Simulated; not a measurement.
**CH5AlOSi: single points with varied inputs**

How do the results and run time of CH5AlOSi respond when the settings are drawn wide?

The runs use an electronic-structure code, Gaussian basis; the settings change from run to run.

## (1) The molecule

An earlier PBE0-D4 in a triple-zeta def2 set relaxation fixed the geometry.

SMILES `[CH2]1O[SiH2][AlH]1`, 9 atoms, charge 0, spin multiplicity 1.

Atoms are counted from 1 here; the program's logs count them from 0.

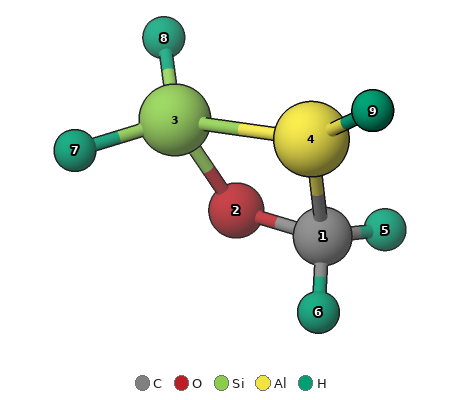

The geometry (carbon grey, oxygen red, silicon green, aluminium yellow, hydrogen teal); atoms are numbered from 1 in the order of the file.

As a file:

```xyz
9

C    -0.3099    1.0225   -0.6535
O     0.6211   -0.0213   -1.0229
Si    0.7678   -1.2239    0.1358
Al   -0.8588    0.2793    1.1211
H    -1.0902    1.0976   -1.4201
H     0.2133    1.9860   -0.6430
H     2.1777   -1.3383    0.6150
H     0.4224   -2.5606   -0.4333
H    -1.8551    0.7124    2.2837
```

## (2) B3LYP5/cc-pVTZ

Set apart from the defaults: atoms shaken by 0.03 Å.

The input, in.yaml:

```yaml
crystal:
  periodic: [false, false, false]
  atoms:
    - {symbol: C, position_ang: [-0.315059, 0.962356, -0.642228]}
    - {symbol: O, position_ang: [0.655437, -0.025951, -0.998532]}
    - {symbol: Si, position_ang: [0.805745, -1.245504, 0.116403]}
    - {symbol: Al, position_ang: [-0.800995, 0.243917, 1.133806]}
    - {symbol: H, position_ang: [-1.088582, 1.088253, -1.413623]}
    - {symbol: H, position_ang: [0.205208, 1.975247, -0.649324]}
    - {symbol: H, position_ang: [2.176217, -1.338152, 0.592039]}
    - {symbol: H, position_ang: [0.425798, -2.541498, -0.410867]}
    - {symbol: H, position_ang: [-1.809530, 0.696011, 2.263483]}
basis:
  gaussian: {orbitals: cc-pVTZ}
hamiltonian: {xc: {name: B3LYP5}}
output: {forces: true}
```

Started as:

```
$ dft run in.yaml --threads 2 --pin off --events-out ev --progress --plain --max-ram 4352MiB
```

Standard output, shortened:

```text
Functional definition: B3LYP5
  name "B3LYP5"
  cite "Stephens, Devlin, Chabalowski & Frisch, J. Phys. Chem. 98, 11623 (1994) doi:10.1021/j100096a001"
  cite "Becke, Phys. Rev. A 38, 3098 (1988) doi:10.1103/PhysRevA.38.3098"
  cite "Lee, Yang & Parr, Phys. Rev. B 37, 785 (1988) doi:10.1103/PhysRevB.37.785"
  cite "Vosko, Wilk & Nusair, Can. J. Phys. 58, 1200 (1980) doi:10.1139/p80-159"
[...]
1200 factors; their error is unknown
[...]
mean field -17637.56254002 eV, -648.1684681765 hartree, gradient 2.3e-5 eV, S^2 0.000000; 0 other end points of the search recorded, 0 dependent functions left out
[...]
reference -17637.56282026 eV, -648.1684784750 hartree; 23, 23 occupied and 175, 175 virtual orbitals, 1200 factors
Total energy: -17637.56282026 eV, -648.1684784750 hartree
Atom 0 at    -0.315059     0.962356    -0.642228 Å, force     0.240030     2.102955    -0.276495 eV/Å
Atom 1 at     0.655437    -0.025951    -0.998532 Å, force     0.232161    -0.076258    -0.890168 eV/Å
Atom 2 at     0.805745    -1.245504     0.116403 Å, force    -0.237047     0.090392     0.740272 eV/Å
Atom 3 at    -0.800995     0.243917     1.133806 Å, force    -0.308291    -0.059397     0.295725 eV/Å
Atom 4 at    -1.088582     1.088253    -1.413623 Å, force     0.076984    -0.329949     0.027506 eV/Å
Atom 5 at     0.205208     1.975247    -0.649324 Å, force    -0.512031    -0.919339     0.165400 eV/Å
Atom 6 at     2.176217    -1.338152     0.592039 Å, force     0.681196    -0.140307     0.152417 eV/Å
Atom 7 at     0.425798    -2.541498    -0.410867 Å, force    -0.131272    -0.703053    -0.341812 eV/Å
Atom 8 at    -1.809530     0.696011     2.263483 Å, force    -0.041729     0.034955     0.127156 eV/Å
Dipole moment:    -0.215409     0.088850     0.257380 e Å
```

Run time: 5.5 s. Hardware: 2 threads of Arm Neoverse V1, shared host; peak memory 0.45 GiB.

Largest force 2.135 eV/Å, dipole 1.67 D.

## (3) BLYP/aug-cc-pVTZ

Options: multiplicity 3, atoms shaken by 0.15 Å, density fitting with def2-universal-jkfit, a grid of angular degree 47, D3(BJ) dispersion, relativity set to none.

The input, in.yaml:

```yaml
crystal:
  periodic: [false, false, false]
  atoms:
    - {symbol: C, position_ang: [-0.131505, 0.858451, -0.864242]}
    - {symbol: O, position_ang: [0.623827, 0.071660, -1.271768]}
    - {symbol: Si, position_ang: [0.808604, -1.065166, -0.042189]}
    - {symbol: Al, position_ang: [-0.915793, 0.357333, 1.204163]}
    - {symbol: H, position_ang: [-1.146047, 0.936967, -1.404397]}
    - {symbol: H, position_ang: [0.234557, 2.146457, -0.662070]}
    - {symbol: H, position_ang: [2.031678, -1.481140, 0.497449]}
    - {symbol: H, position_ang: [0.445266, -2.698576, -0.424699]}
    - {symbol: H, position_ang: [-1.766716, 0.553550, 2.014415]}
basis:
  gaussian: {orbitals: aug-cc-pVTZ, fitting: {mean_field: def2-universal-jkfit}, final_grid: {core_spheres: 20, valence_spheres: 16, degree: 47}}
magnetization: {spin_polarized: true, initial_magnetization: 2}
hamiltonian: {xc: {name: BLYP}, dispersion: d3bj, pseudopotentials: {relativity: none}}
```

Same command.

Standard output:

```text
Functional definition: BLYP
  name "BLYP"
  cite "Becke, Phys. Rev. A 38, 3098 (1988) doi:10.1103/PhysRevA.38.3098"
  cite "Lee, Yang & Parr, Phys. Rev. B 37, 785 (1988) doi:10.1103/PhysRevB.37.785"
  parameter beta = 0.0042
  parameter a = 0.04918
  parameter b = 0.132
  parameter c = 0.2533
  parameter d = 0.349
  exchange = b88_x(beta = beta)
  correlation = lyp_c(a = a, b = b, c = c, d = d)
498 factors; integrals over basis functions are off by at most 1.2e0 eV
mean field evaluation 1: about -17618.8167 eV, gradient 5.8e1 eV
mean field evaluation 2: about -17454.6946 eV, gradient 1.7e2 eV
mean field evaluation 4: about -17630.6341 eV, gradient 2.6e1 eV
mean field evaluation 8: about -17633.3256 eV, gradient 2.0e-1 eV
mean field evaluation 16: about -17633.3283 eV, gradient 2.0e-4 eV
mean field -17633.32833848 eV, -648.0128641398 hartree, gradient 8.9e-5 eV, S^2 2.003920; 2 other end points of the search recorded, 0 dependent functions left out
reference -17633.32883663 eV, -648.0128824466 hartree; 24, 22 occupied and 283, 285 virtual orbitals, 498 factors
Total energy: -17633.73899782 eV, -648.0279555924 hartree
```

Wall time 27 s (2 threads of Arm Neoverse V1, shared host); peak memory 0.75 GiB.

⟨S²⟩ 2.004.

## (4) wB97X-V/def2-mTZVP

The input, in.yaml:

```yaml
crystal:
  periodic: [false, false, false]
  atoms:
    - {symbol: C, position_ang: [-0.309925, 1.022509, -0.653461]}
    - {symbol: O, position_ang: [0.621057, -0.021319, -1.022882]}
    - {symbol: Si, position_ang: [0.767844, -1.223925, 0.135822]}
    - {symbol: Al, position_ang: [-0.858785, 0.279341, 1.121081]}
    - {symbol: H, position_ang: [-1.090163, 1.097597, -1.420084]}
    - {symbol: H, position_ang: [0.213334, 1.986033, -0.642954]}
    - {symbol: H, position_ang: [2.177739, -1.338349, 0.614965]}
    - {symbol: H, position_ang: [0.422400, -2.560607, -0.433275]}
    - {symbol: H, position_ang: [-1.855098, 0.712420, 2.283689]}
basis:
  gaussian: {orbitals: def2-mTZVP}
hamiltonian: {xc: {name: wB97X-V}}
```

Same command.

Standard output, shortened:

```text
Functional definition: wB97X-V
  name "wB97X-V"
  cite "Mardirossian & Head-Gordon, Phys. Chem. Chem. Phys. 16, 9904 (2014) doi:10.1039/C3CP54374A"
  cite "Becke, J. Chem. Phys. 107, 8554 (1997) doi:10.1063/1.475007"
  cite "Vydrov & Van Voorhis, J. Chem. Phys. 133, 244103 (2010) doi:10.1063/1.3521275"
[...]
      + integral(e_c_pw_opposite_spin*poly(b97_u_opposite, cos0, cos1)) + vv10(b, c)
1022 factors; their error is unknown
310 factors; integrals over basis functions are off by at most 1.2e-5 eV
[...]
mean field -17637.16157268 eV, -648.1537328983 hartree, gradient 1.4e-5 eV, S^2 0.000000; 0 other end points of the search recorded, 0 dependent functions left out
reference -17637.16157036 eV, -648.1537328133 hartree; 23, 23 occupied and 79, 79 virtual orbitals, 1022 factors
Total energy: -17637.16157036 eV, -648.1537328133 hartree
```

Run time: 6.5 s. Hardware: 2 threads of Arm Neoverse V1, shared host; peak memory 0.4 GiB.

## (5) revPBE/def2-mTZVPP

Set apart from the defaults: atoms shaken by 0.03 Å, high accuracy.

The input, in.yaml:

```yaml
crystal:
  periodic: [false, false, false]
  atoms:
    - {symbol: C, position_ang: [-0.323603, 1.032837, -0.654630]}
    - {symbol: O, position_ang: [0.644266, -0.010481, -1.021883]}
    - {symbol: Si, position_ang: [0.760187, -1.271893, 0.125262]}
    - {symbol: Al, position_ang: [-0.900189, 0.306617, 1.065874]}
    - {symbol: H, position_ang: [-1.070833, 1.147473, -1.410169]}
    - {symbol: H, position_ang: [0.268616, 2.008337, -0.645900]}
    - {symbol: H, position_ang: [2.192179, -1.357358, 0.574656]}
    - {symbol: H, position_ang: [0.428310, -2.560956, -0.446386]}
    - {symbol: H, position_ang: [-1.868272, 0.730666, 2.282985]}
basis:
  gaussian: {orbitals: def2-mTZVPP}
hamiltonian: {xc: {name: revPBE}}
accuracy: high
output: {forces: true}
```

Same command.

Standard output, shortened:

```text
Functional definition: revPBE
  name "revPBE"
  cite "Zhang & Yang, Phys. Rev. Lett. 80, 890 (1998) doi:10.1103/PhysRevLett.80.890"
  cite "Perdew, Burke & Ernzerhof, Phys. Rev. Lett. 77, 3865 (1996) doi:10.1103/PhysRevLett.77.3865"
[...]
2440 factors; integrals over basis functions are off by at most 3.9e-9 eV
[...]
mean field -17636.51968142 eV, -648.1301438299 hartree, gradient 1.7e-8 eV, S^2 0.000000; 0 other end points of the search recorded, 0 dependent functions left out
[...]
reference -17636.51968691 eV, -648.1301440317 hartree; 23, 23 occupied and 94, 94 virtual orbitals, 2440 factors
Total energy: -17636.51968691 eV, -648.1301440317 hartree
Atom 0 at    -0.323603     1.032837    -0.654630 Å, force     1.746459     1.176653     0.171538 eV/Å
Atom 1 at     0.644266    -0.010481    -1.021883 Å, force    -0.118820    -0.103414    -0.377982 eV/Å
Atom 2 at     0.760187    -1.271893     0.125262 Å, force     0.094856     1.042951     0.599189 eV/Å
Atom 3 at    -0.900189     0.306617     1.065874 Å, force    -0.026519    -0.537653     0.920912 eV/Å
Atom 4 at    -1.070833     1.147473    -1.410169 Å, force    -0.785639     0.026483    -1.010968 eV/Å
Atom 5 at     0.268616     2.008337    -0.645900 Å, force    -0.677196    -0.642954     0.117076 eV/Å
Atom 6 at     2.192179    -1.357358     0.574656 Å, force     0.005039    -0.094381     0.080037 eV/Å
Atom 7 at     0.428310    -2.560956    -0.446386 Å, force    -0.216966    -0.912007    -0.432107 eV/Å
Atom 8 at    -1.868272     0.730666     2.282985 Å, force    -0.021215     0.044322    -0.067695 eV/Å
Dipole moment:    -0.281137     0.131099     0.215358 e Å
```

Wall time 7.5 s (2 threads of Arm Neoverse V1, shared host); peak memory 0.4 GiB.

Largest force 2.113 eV/Å, dipole 1.81 D.

## (6) CCSD(T)/def2-mTZVPP

Set apart from the defaults: charge +1, multiplicity 2, coordinates scaled by 1.25.

The input, in.yaml:

```yaml
crystal:
  periodic: [false, false, false]
  atoms:
    - {symbol: C, position_ang: [-0.387407, 1.278137, -0.816827]}
    - {symbol: O, position_ang: [0.776321, -0.026648, -1.278603]}
    - {symbol: Si, position_ang: [0.959805, -1.529906, 0.169777]}
    - {symbol: Al, position_ang: [-1.073482, 0.349176, 1.401351]}
    - {symbol: H, position_ang: [-1.362704, 1.371996, -1.775105]}
    - {symbol: H, position_ang: [0.266668, 2.482541, -0.803693]}
    - {symbol: H, position_ang: [2.722173, -1.672936, 0.768706]}
    - {symbol: H, position_ang: [0.528000, -3.200759, -0.541593]}
    - {symbol: H, position_ang: [-2.318873, 0.890525, 2.854612]}
basis:
  gaussian: {orbitals: def2-mTZVPP}
total_charge: 1
magnetization: {spin_polarized: true, initial_magnetization: 1}
hamiltonian: {xc: {name: HF}}
correlation: {method: ccsd_t}
```

The command is unchanged.

Standard output, shortened:

```text
Functional definition: HF
  name "HF"
  cite "Fock, Z. Phys. 61, 126 (1930) doi:10.1007/BF01340294"
  parent pbe
[...]
1071 factors; integrals over basis functions are off by at most 1.1e-3 eV
[...]
mean field -17576.83160830 eV, -645.9366476007 hartree, gradient 2.8e-6 eV, S^2 1.034643; 19 other end points of the search recorded, 0 dependent functions left out
determinant -17576.83160830 eV, -645.9366476007 hartree, with singles and doubles -17591.37497251 eV, -646.4711063774 hartree
determinant -17576.03055612 eV, -645.9072094760 hartree, with singles and doubles -17591.33560729 eV, -646.4696597324 hartree
determinant -17575.59594394 eV, -645.8912377729 hartree, with singles and doubles -17591.12473373 eV, -646.4619102719 hartree
determinant -17575.44521200 eV, -645.8856984763 hartree, with singles and doubles -17591.37204211 eV, -646.4709986873 hartree
[...]
determinant -17576.83160830 eV, -645.9366476007 hartree, with singles and doubles -17591.31766427 eV, -646.4690003384 hartree
determinant -17576.03055612 eV, -645.9072094760 hartree, with singles and doubles -17591.31897541 eV, -646.4690485220 hartree
determinant -17575.59594394 eV, -645.8912377729 hartree, with singles and doubles -17591.18640762 eV, -646.4641767457 hartree
determinant -17575.44521200 eV, -645.8856984763 hartree, with singles and doubles -17591.30994067 eV, -646.4687165013 hartree
12 core orbitals not correlated: weight in the atoms' cores, before any rotation towards them, 1.000 or more for the frozen orbitals, at most 0.000 for the correlated occupied ones
reference -17575.44521200 eV, -645.8856984763 hartree; 11, 10 occupied and 94, 95 virtual orbitals, 1071 factors
second order -14.63756315 eV of doubles, -0.00000000 eV of singles
cycle   1  -15.86472868 eV  change   -1.1e-8 eV  update   6.8e-6
perturbative correction -0.96004993 eV, -0.0352811843 hartree
Total energy: -17592.26999061 eV, -646.5039976860 hartree
```

It took 4.8 min on 2 threads of Arm Neoverse V1, shared host; peak memory 1.2 GiB.

⟨S²⟩ 0.894, T1 0.041. The spin excess of 0.14 shows a contaminated determinant.

(Continued in part 2 of 2.)
